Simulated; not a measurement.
**EuBr2: which magnetic order is lowest**

Wanted: the moments of EuBr2 and the energy of each order that was tried.

Method: PBEsol with U = 6 eV on Eu f; plane-wave spin-polarised DFT, collinear, default PAW files, self-consistent single point.

## 1. Starting point

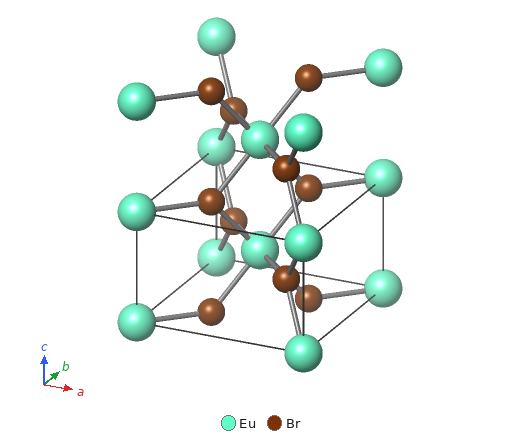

Start, viewed from a free direction; europium green, bromine brown. 1×1×2 cells are drawn. Some periodic images of atoms are drawn too.

Coordinates:

```cif
data_structure
_symmetry_space_group_name_H-M 'P 1'
_symmetry_Int_Tables_number 1
_cell_length_a 7.0803
_cell_length_b 7.0803
_cell_length_c 4.5870
_cell_angle_alpha 90.000
_cell_angle_beta 90.000
_cell_angle_gamma 90.000
_cell_volume 229.95
loop_
_atom_site_label
_atom_site_type_symbol
_atom_site_fract_x
_atom_site_fract_y
_atom_site_fract_z
_atom_site_occupancy
Eu1 Eu 0.00000 0.00000 0.00000 1
Eu2 Eu 0.50000 0.50000 0.50000 1
Br3 Br 0.30239 0.30239 0.00000 1
Br4 Br 0.69761 0.69761 0.00000 1
Br5 Br 0.19761 0.80239 0.50000 1
Br6 Br 0.80239 0.19761 0.50000 1
```

## 2. Start 1: ferro ++

The first start has every moment pointing the same way.

input.yaml reads:

```yaml
crystal:
  lattice:
    - [7.08028891, 0.0, 0.0]
    - [0.0, 7.08028891, 0.0]
    - [0.0, 0.0, 4.58696402]
  atoms:
    - { symbol: Eu, position: [0.0, 0.0, 0.0], spin: 7.0 }
    - { symbol: Eu, position: [0.5, 0.5, 0.5], spin: 7.0 }
    - { symbol: Br, position: [0.30239033, 0.30239033, 0.0] }
    - { symbol: Br, position: [0.69760967, 0.69760967, 0.0] }
    - { symbol: Br, position: [0.19760967, 0.80239033, 0.5] }
    - { symbol: Br, position: [0.80239033, 0.19760967, 0.5] }
magnetization:
  spin_polarized: true
kpoints:
  mp_grid: { grid: [6, 6, 8] }
hamiltonian:
  xc: pbesol
  hubbard:
    sites: [{ species: Eu, l: f, u_eff: 6.0 }]
    projectors: ortho-atomic
scf:
  occupations: { method: fermi_dirac, width: 0.1 }
checkpoint:
  write: ground.run
  compress: false
  write_wavefunctions: false
  write_every: 100000
```

The run is started by

```sh
> dft run input.yaml --threads 4 --pin off --max-ram 8192MiB --backend cpu --events-out ev --progress --plain --runs-dir out
```

Numbers of over 12 decimals in the logs are rounded to 6 here.

Output:

```text
Engine: dft, aarch64-unknown-linux-gnu
Pseudopotentials: kind: paw
Pseudopotential: Eu, paw, valence charge 17, recommended cutoff 420 eV (normal), Eu.paw
Pseudopotential: Br, paw, valence charge 7, recommended cutoff 420 eV (normal), Br.paw
Functional definition: PBEsol
  exchange = pbesol_x
  correlation = pbesol_c
Crystal: 6 atoms, lattice volume = 229.947 Å³
Basis set: ecut = 420 eV, 4539 PW (Γ)
Bands: 49, of which v1, the nominal top of the filled ones, is band 31 counted from 1 (30 counted from 0)
Symmetry: 16 space group operations
Space group: P42/mnm (ITA 136), of the structure as read, at distance tolerance 6.1e-5 Å
Magnetic group: BNS 136.495 (UNI 1155), of the structure as read, at distance tolerance 6.1e-5 Å
k-points: 50 of 288
Non-local potential: Eu, projectors of the file, l = 0: 3, l = 1: 2, l = 2: 2, l = 3: 3
Non-local potential: Br, projectors of the file, l = 0: 2, l = 1: 2, l = 2: 2
PAW form: soft (Blöchl's): semilocal exchange-correlation on the pseudo side does not see the compensation charge
PAW frozen core: Eu, regenerated for the run's functional, and the local potential with it (the file was generated under x = pbe(κ = 0.804, μ = 0.219515), c = pbe(β = 0.066725))
PAW frozen core: Br, regenerated for the run's functional, and the local potential with it (the file was generated under x = pbe(κ = 0.804, μ = 0.219515), c = pbe(β = 0.066725))
PAW one-centre angular grid: Eu, 590 points (default); XC on 64 Gauss nodes
PAW one-centre angular grid: Br, 110 points (default); XC on 64 Gauss nodes
Initial density: superposition of atomic densities (chi_scale 0.1, normalization cell)
Initial wavefunctions: pseudopotential atomic-orbital guess
Functional: x = pbesol(κ = 0.804, μ = 0.123457), c = pbesol(β = 0.046)
SCF iter   1: F=—  HF=-28282.155758 eV  |F-HF|=—  |Δ(HF+E_count)|=         —  Δρ=5.01e-2 (↑5.01e-2 ↓2.25e-2)  dr2=6.30e0  dr2_m=1.52e0  M=13.999 μB ∫|m|=14.187 μB  β_m=0.30  ethr=3.10e-3  ⟨swp⟩=6.6  Hψ=22268  notcnv=0  defer=28
preconditioner: auto → Kerker (q_TF=auto, 2.193 Å⁻¹)  [metal: Δε(μ)=0.092 eV  Ē_g=8.577 eV  σ=0.100 eV  W_gap=0.22  n_scr=38 (ndim 8)  ℏωp=15.1 eV  f_vac=0.064  D(μ)=0.32/eV (n_scr^D=0)]
spin=Collinear: Kerker preconditioning applied to the charge; magnetization (m = ρ↑ − ρ↓) channel mixes plain (no charge-response kernel on spin).
SCF iter   2: F=—  HF=-28283.352431 eV  |F-HF|=—  |Δ(HF+E_count)|=    1.20e0  Δρ=2.61e-2 (↑2.61e-2 ↓1.51e-2)  dr2=2.05e0  dr2_m=5.06e-1  M=13.999 μB ∫|m|=14.169 μB  β_m=0.42  ethr=3.10e-3  ⟨swp⟩=4.1  Hψ=12246  notcnv=0  defer=1
preconditioner: auto → Resta (q_TF=auto, 2.193 Å⁻¹)  ε∞=2.9  [insulator: Δε(μ)=4.115 eV  Ē_g=13.364 eV  σ=0.100 eV  W_gap=0.62  n_scr=38 (ndim 8)  ℏωp=18.6 eV  f_vac=0.064  D(μ)=0.18/eV (n_scr^D=0)  ε∞_Penn≈2.9]
spin=Collinear: Resta preconditioning applied to the charge; magnetization (m = ρ↑ − ρ↓) channel mixes plain (no charge-response kernel on spin).
SCF iter   3: F=—  HF=-28285.597289 eV  |F-HF|=—  |Δ(HF+E_count)|=    2.24e0  Δρ=1.28e-2 (↑1.28e-2 ↓6.28e-3)  dr2=5.98e-1  dr2_m=1.01e-1  M=14.000 μB ∫|m|=14.201 μB  β_m=0.65  ethr=3.10e-3  ⟨swp⟩=5.0  Hψ=15700  notcnv=0  defer=4
SCF iter   4: F=—  HF=-28286.297552 eV  |F-HF|=—  |Δ(HF+E_count)|=   7.00e-1  Δρ=6.99e-3 (↑6.99e-3 ↓1.97e-3)  dr2=9.57e-2  dr2_m=2.45e-2  M=14.000 μB ∫|m|=14.205 μB  β_m=0.60  ethr=9.64e-4  ⟨swp⟩=6.9  Hψ=17149  notcnv=0  defer=21
SCF iter   5: F=—  HF=-28286.359941 eV  |F-HF|=—  |Δ(HF+E_count)|=   6.24e-2  Δρ=2.11e-3 (↑2.11e-3 ↓7.68e-4)  dr2=1.21e-2  dr2_m=1.96e-3  M=14.000 μB ∫|m|=14.209 μB  β_m=0.80  ethr=1.54e-4  ⟨swp⟩=4.4  Hψ=11305  notcnv=0  defer=11
SCF iter   6: F=—  HF=-28286.375301 eV  |F-HF|=—  |Δ(HF+E_count)|=   1.54e-2  Δρ=1.42e-4 (↑1.36e-4 ↓1.42e-4)  dr2=3.96e-4  dr2_m=2.33e-6  M=14.000 μB ∫|m|=14.215 μB  β_m=0.79  ethr=1.95e-5  ⟨swp⟩=3.3  Hψ=10069  notcnv=0  defer=5
SCF iter   7: F=—  HF=-28286.375859 eV  |F-HF|=—  |Δ(HF+E_count)|=   5.58e-4  Δρ=9.02e-5 (↑9.02e-5 ↓4.81e-5)  dr2=3.79e-5  dr2_m=2.57e-6  M=14.000 μB ∫|m|=14.216 μB  β_m=0.90  ethr=6.38e-7  ⟨swp⟩=2.1  Hψ=7260  notcnv=0  defer=1
Initial density: handed on by an earlier stage of this run
iter 1 solved again at ethr=6.33e-8 eV; its pass at ethr=1.61e-6 eV (dr2=3.92e-5 eV) is discarded
SCF iter   1: F=—  HF=-28286.375860 eV  |F-HF|=—  |Δ(HF+E_count)|=         —  Δρ=8.64e-5 (↑8.64e-5 ↓4.82e-5)  dr2=3.68e-5  dr2_m=2.22e-6  M=14.000 μB ∫|m|=14.216 μB  ethr=6.33e-8  ⟨swp⟩=2.7  Hψ=43299  notcnv=0
iteration 1: the SCF starts in the orbital order of the open f shells that the search before it chose, by its bands or by converging an SCF in each of two, with that order's moments; no other order was found more than 0.2 meV higher (one found slightly lower counts as degenerate)
preconditioner: auto → Resta (q_TF=auto, 2.193 Å⁻¹)  ε∞=3.0  [insulator: Δε(μ)=3.196 eV  Ē_g=13.168 eV  σ=0.100 eV  W_gap=1.00  n_scr=38 (ndim 8)  ℏωp=18.6 eV  f_vac=0.136  D(μ)=0.00/eV (n_scr^D=0)  ε∞_Penn≈3.0]
spin=Collinear: Resta preconditioning applied to the charge; magnetization (m = ρ↑ − ρ↓) channel mixes plain (no charge-response kernel on spin).
SCF iter   2: F=—  HF=-28286.375963 eV  |F-HF|=—  |Δ(HF+E_count)|=   1.04e-4  Δρ=5.99e-5 (↑5.99e-5 ↓1.46e-5)  dr2=1.18e-5  dr2_m=1.43e-6  M=14.000 μB ∫|m|=14.216 μB  β_m=0.30  ethr=5.93e-8  ⟨swp⟩=2.0  Hψ=7823  notcnv=0
SCF iter   3: F=—  HF=-28286.375958 eV  |F-HF|=—  |Δ(HF+E_count)|=   5.07e-6  Δρ=1.52e-5 (↑1.52e-5 ↓7.66e-6)  dr2=1.60e-6  dr2_m=6.77e-8  M=14.000 μB ∫|m|=14.216 μB  β_m=0.35  ethr=1.90e-8  ⟨swp⟩=2.2  Hψ=6903  notcnv=0
SCF iter   4: F=—  HF=-28286.375958 eV  |F-HF|=—  |Δ(HF+E_count)|=   6.76e-8  Δρ=4.49e-6 (↑4.49e-6 ↓4.13e-6)  dr2=2.43e-7  dr2_m=2.35e-9  M=14.000 μB ∫|m|=14.216 μB  β_m=0.66  ethr=2.58e-9  ⟨swp⟩=2.5  Hψ=8011  notcnv=0
SCF iter   5: F=-28286.375959 eV  HF=-28286.375959 eV  |F-HF|=5.50e-8  |Δ(HF+E_count)|=   5.42e-7  Δρ=1.03e-6 (↑1.03e-6 ↓9.49e-7)  dr2=1.33e-8  dr2_m=5.95e-11  M=14.000 μB ∫|m|=14.216 μB  ethr=1.61e-10  ⟨swp⟩=8.6  Hψ=20024  notcnv=0
SCF 1 converged in 5 iterations: F = -28286.375959 eV  dr2 = 1.33e-8
  greatest PAW one-centre occupation: 1.000 electrons in one spin orbital (limit 2), on the Eu atom at site 0 (counted from 0), in its partial waves of l = 0
SCF converged after 12 iterations (7 of them in the search for the orbital order of the open f shells)
Magnetization: 14.0000 μB (38.0000 up, 24.0000 down)
Absolute magnetization: 14.2156 μB (∫|ρ↑−ρ↓|, with the PAW one-centre terms)
Spin contamination: 0.0138 ħ² per cell (⟨S²⟩ above its minimum at these occupations)
Per-site moments (μB) at R_I (Å): [(6.904814, 1.248987), (6.904814, 1.248987), (-0.023390, 1.248987), (-0.023390, 1.248987), (-0.023390, 1.248987), (-0.023390, 1.248987)]
Free energy (F): -28286.375959 eV
Harris-Foulkes:  -28286.375959 eV  (|F-HF|=5.50e-8)
Internal energy: -28286.375959 eV  (E = F + TS)
E sigma→0 (E₀):  -28286.375959 eV
Entropy (-TS):   -0.000000 eV (-0.000 meV/atom)
Fermi energy:    5.146478 eV
--- Per-component energies (eV) ---
  E_band       = -311.239844
  E_kinetic    = 1229.753478
  E_local      = -6416.594740  (includes V_loc(G=0)·N_el)
  E_nonlocal   = 1258.473006
  E_hartree    = 2492.886687
  E_xc         = -1394.881930
  E_vxc        = -815.877504  (∫ρ·V_xc dr)
  E_hubbard    = 0.189795  (on-site DFT+U / exact-exchange correction)
  E_vhub       = -41.565611  (the Hubbard potential's part of the band-sum identity)
  E_paw        = -21398.470962  (= ΣΔE_a)
  E_vpaw       = -511.198775  (= ΣTr[D̂ρ^β])
  E_aug_tail   = -0.000001  (compensation charges beyond the density's cutoff)
  E_ewald      = -4059.274035
  E_core_change = 1.542744  (= ΣΔE_core)
  E_smearing   = -0.000000  (= −TS)
  E_closure    = 0.000000  (closes the sum)
  Σ components = -28286.375959   (vs F -28286.375959, Δ=0.00e0)
--- Band table (eV; the first three rows and the last of 100) ---
  k-point 0 ↑: bands = [... 27 lower, 2.8961, 2.8997, 2.9081, 2.9081, 2.9192, 2.9598, 2.9598, 3.0811, ... 14 higher]
  k-point 1 ↑: bands = [... 27 lower, 2.9067, 2.9117, 2.9117, 2.9166, 2.9272, 2.9540, 2.9540, 3.0318, ... 14 higher]
  k-point 2 ↑: bands = [... 27 lower, 2.9061, 2.9214, 2.9214, 2.9277, 2.9391, 2.9391, 2.9483, 2.9896, ... 14 higher]
  k-point 49 ↓: bands = [... 27 lower, 8.2706, 8.9882, 8.9882, 9.2169, 9.2169, 9.6157, 9.6157, 10.6991, ... 14 higher]
Occupation matrices written to <dir>
```

The job ended after 48 s (4 threads of Arm Neoverse V1, shared host; peak memory 1.2 GiB).

Reading the cycles: dr2 is the Hartree energy of the density residual (eV), the measure of convergence; HF is the Harris–Foulkes estimate of the energy, which meets the free energy F at convergence.

Site moment by atom:

```csv
atom,site moment (μB)
Eu1,6.90
Eu2,6.90
Br3,-0.02
Br4,-0.02
Br5,-0.02
Br6,-0.02
```

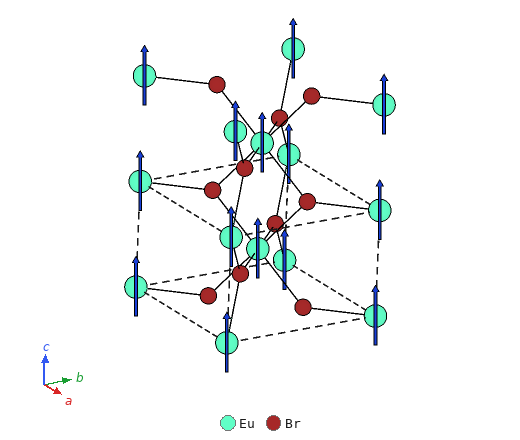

Site moment as arrows, the longest 6.90 μB. Up and down stand for the sign. Arrows give size and sign along the axis of quantisation, drawn up and down the page. 1×1×2 cells are drawn. Some periodic images of atoms are drawn too.

The run ends ferromagnetic, with moments up to 6.90 μB.

## 3. Start 2: antiferro q=(0,0,1/2) +−+−

Wavevectors q are in fractions of the reciprocal vectors of the first cell as typed.

Opposed moments come next; the k mesh has the same density, so that energies compare.

The cell is doubled to 12 atoms to hold this order.

input.yaml, the sections that differ from step 2:

```yaml
crystal:
  lattice:
    - [7.08028891, 0.0, 0.0]
    - [0.0, 7.08028891, 0.0]
    - [0.0, 0.0, 9.17392804]
  atoms:
    - { symbol: Eu, position: [0.0, 0.0, 0.0], spin: 7.0 }
    - { symbol: Eu, position: [0.0, 0.0, 0.5], spin: -7.0 }
    - { symbol: Eu, position: [0.5, 0.5, 0.25], spin: 7.0 }
    - { symbol: Eu, position: [0.5, 0.5, 0.75], spin: -7.0 }
    - { symbol: Br, position: [0.30239033, 0.30239033, 0.0] }
    - { symbol: Br, position: [0.30239033, 0.30239033, 0.5] }
    - { symbol: Br, position: [0.69760967, 0.69760967, 0.0] }
    - { symbol: Br, position: [0.69760967, 0.69760967, 0.5] }
    - { symbol: Br, position: [0.19760967, 0.80239033, 0.25] }
    - { symbol: Br, position: [0.19760967, 0.80239033, 0.75] }
    - { symbol: Br, position: [0.80239033, 0.19760967, 0.25] }
    - { symbol: Br, position: [0.80239033, 0.19760967, 0.75] }
kpoints:
  mp_grid: { grid: [6, 6, 4] }
# magnetization, hamiltonian, scf, checkpoint: as in step 2
```

Output:

```text
[...]
Crystal: 12 atoms, lattice volume = 459.894 Å³
Basis set: ecut = 420 eV, 9051 PW (Γ)
Bands: 94, of which v1, the nominal top of the filled ones, is band 62 counted from 1 (61 counted from 0)
Symmetry: 8 space group operations
[...]
k-points: 30 of 144 (time reversal used)
[...]
Starting magnetic order: antiferromagnet; a translation exchanges its spin sublattices: spin-degenerate at every k-point
[...]
SCF iter   1: F=—  HF=-56564.170267 eV  |F-HF|=—  |Δ(HF+E_count)|=         —  Δρ=3.93e-2 (↑3.93e-2 ↓3.93e-2)  dr2=1.29e1  dr2_m=3.09e0  M=-0.000 μB ∫|m|=28.146 μB  β_m=0.30  ethr=3.10e-3  ⟨swp⟩=6.5  Hψ=25913  notcnv=0
[...]
SCF iter   5: F=-56572.750669 eV  HF=-56572.750669 eV  |F-HF|=5.24e-8  |Δ(HF+E_count)|=   7.59e-8  Δρ=1.01e-6 (↑1.01e-6 ↓9.76e-7)  dr2=1.80e-8  dr2_m=2.16e-10  M=-0.000 μB ∫|m|=28.373 μB  ethr=8.06e-11  ⟨swp⟩=7.9  Hψ=24218  notcnv=0
SCF 1 converged in 5 iterations: F = -56572.750669 eV  dr2 = 1.80e-8
[...]
SCF converged after 12 iterations (7 of them in the search for the orbital order of the open f shells)
Magnetization: -0.0000 μB (62.0000 up, 62.0000 down)
Absolute magnetization: 28.3716 μB (∫|ρ↑−ρ↓|, with the PAW one-centre terms)
[...]
Per-site moments (μB) at R_I (Å): [(6.905587, 1.248987), (-6.905587, 1.248987), (6.905587, 1.248987), (-6.905587, 1.248987), (-0.006932, 1.248987), (0.00693201, 1.248987), (-0.006932, 1.248987), (0.00693201, 1.248987), (-0.006932, 1.248987), (0.00693201, 1.248987), (-0.006932, 1.248987), (0.00693201, 1.248987)]
Free energy (F): -56572.750669 eV
[...]
Internal energy: -56572.750669 eV  (E = F + TS)
E sigma→0 (E₀):  -56572.750669 eV
Entropy (-TS):   -0.000000 eV (-0.000 meV/atom)
Fermi energy:    5.179876 eV
[...]
--- Band table (eV; the first three rows and the last of 60) ---
  k-point 0 ↑: bands = [... 58 lower, 2.9836, 3.1382, 3.1966, 3.1966, 6.6691, 6.9226, 7.4399, 7.7925, ... 28 higher]
  k-point 1 ↑: bands = [... 58 lower, 2.9697, 3.0976, 3.1836, 3.1836, 7.0002, 7.1138, 7.5596, 7.7140, ... 28 higher]
  k-point 2 ↑: bands = [... 58 lower, 2.9831, 3.0641, 3.1687, 3.1687, 7.3954, 7.6007, 7.6665, 7.6898, ... 28 higher]
  k-point 29 ↓: bands = [... 58 lower, 3.0546, 3.0546, 3.1242, 3.1242, 7.5772, 7.5772, 7.7036, 7.7036, ... 28 higher]
Occupation matrices written to <dir>
```

Elapsed: 3.3 min, on 4 threads; peak memory 2.7 GiB.

Site moment by atom:

| atom | site moment (μB) |
| --- | --- |
| Eu1 | 6.91 |
| Eu2 | -6.91 |
| Eu3 | 6.91 |
| Eu4 | -6.91 |
| Br5 | -0.01 |
| Br6 | 0.01 |
| Br7 | -0.01 |
| Br8 | 0.01 |
| Br9 | -0.01 |
| Br10 | 0.01 |
| Br11 | -0.01 |
| Br12 | 0.01 |

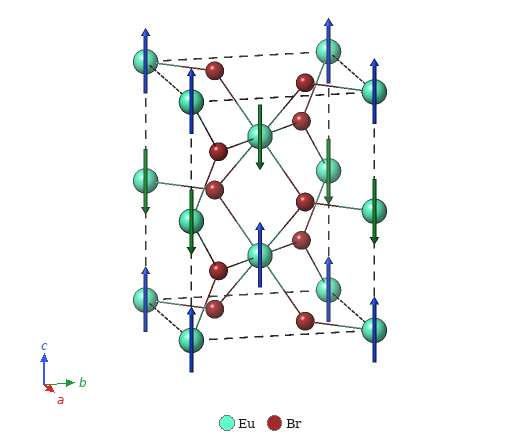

Site moment as arrows, the longest 6.91 μB. Up and down stand for the sign. Arrows give size and sign along the axis of quantisation, drawn up and down the page. The two directions have two colours. Some periodic images of atoms are drawn too.

The run ends antiferromagnetic, with moments up to 6.91 μB, 0.104 meV an atom above the first run in free energy.

(Part 1 of 2 ends here.)

[Logs and program files are shortened in this print: banners, set-up blocks, solver, clock and traceback lines can be left out without a mark of their own.]

[Logs are printed without paths, hosts, clocks, repeated set-up lines and the standing remarks that a program may print on its own settings, such as how far it seeks lower states.]

[Hosts, paths, dates, database ids (printed as entryN), source tags and the programs' standing remarks are cut or masked in the printed files.]

[Where a cell is said to come from a database of computed structures, the database is the Materials Project.]
